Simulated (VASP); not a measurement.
# Density of states of NiSi

NiSi, orthorhombic, space group Pnma (No. 62), a = 5.096 Å, b = 3.340 Å and c = 5.583 Å. An r²SCAN calculation by VASP (7 × 10 × 6 k-points). The cell was relaxed with r²SCAN. Zero is the Fermi level.

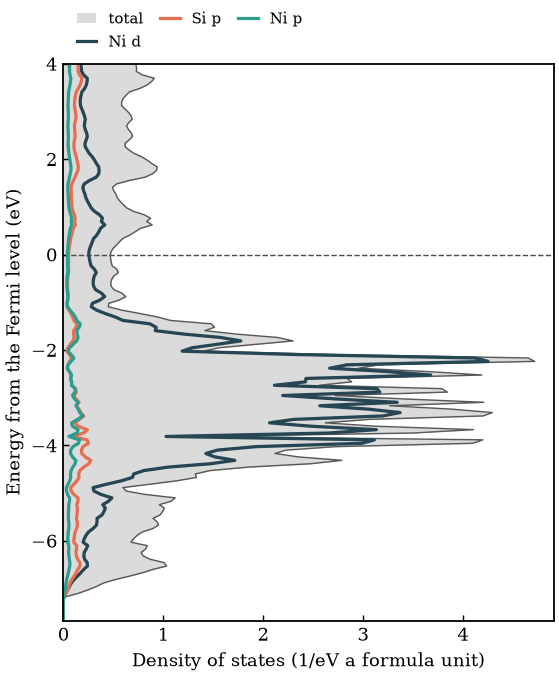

At the Fermi level there are 0.47 states per eV and formula unit; within 0.3 eV of it the states are mostly Ni d (about 55 %). From about −7.2 eV up to zero the filled states follow one another without a break and hold 12 electrons a formula unit; taken together they are mostly Ni d (about 70 %). The run's other 2 electrons a formula unit lie deeper. The run allowed for magnetic moments and ended with none. The curves by orbital and the shares of the total count only what lies inside spheres round the atoms; the rest lies between them.

The run (VASP, SCF and DOS, r2SCAN, spin-polarised, SiNi, 8 atoms, k-mesh 7×10×6, cutoff 400 eV) took 5.9 min on 4 MPI ranks of Intel Xeon Platinum 8559C (Emerald Rapids), shared host.
